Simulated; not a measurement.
# Ta₂O₅ bilayer: valence photoemission at three photon energies

Ta₂O₅ bilayer, a = 3.401 Å and b = 3.860 Å in the plane at 90.1°. Calculated with the r²SCAN functional (a plane-wave cutoff of 500 eV and 8 × 8 × 1 k-points). Each shell's density of states is weighted with its atomic cross section and its angular factor (linearly polarised light, analyser at 10°) and broadened (Gaussian of 0.1 eV, Lorentzian of 0.2 eV growing by 0.08 eV per eV of depth). Atoms further below the surface count less.

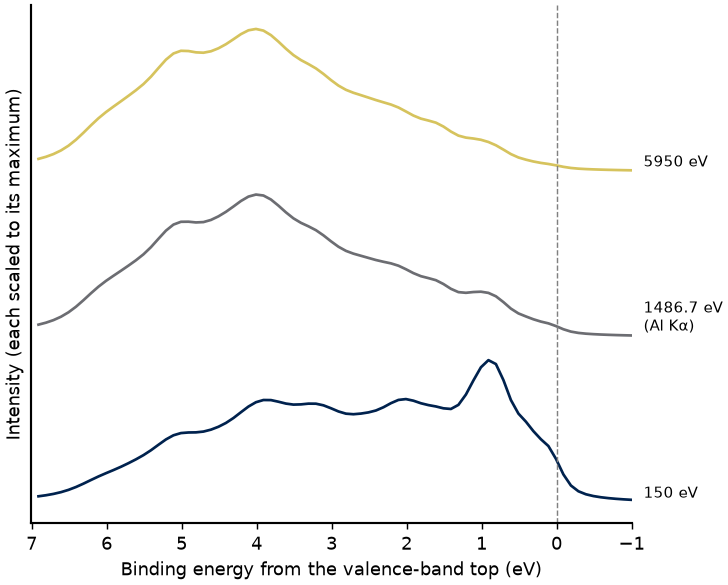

Shares of the plotted intensity:

| photon energy | O 2p (%) | Ta 5d (%) |
| --- | --- | --- |
| 150 eV | 96 | 2 |
| 1486.7 eV (Al Kα) | 14 | 78 |
| 5950 eV | 2 | 88 |

The strongest peak in the plot lies at 0.9 eV for 150 eV photons and at 4.0 eV for 1486.7 eV photons. Ta 5d gives 2 % of the plotted intensity at 150 eV and 88 % at 5950 eV. Another strong line lies outside the plot: O 2s at 17.9 eV.

Measured spectra hold satellites and a background too, and their peaks are shifted by self-energy effects. The run has no spin–orbit coupling, which matters for Ta.

Run time: 43 s on 4 threads of Intel Xeon 6975P-C (Granite Rapids), shared host (SCF, states at listed k-points, fields at the nuclei and DOS, r2SCAN, Ta2O5, 14 atoms, k-mesh 8×8×1, cutoff 500 eV).
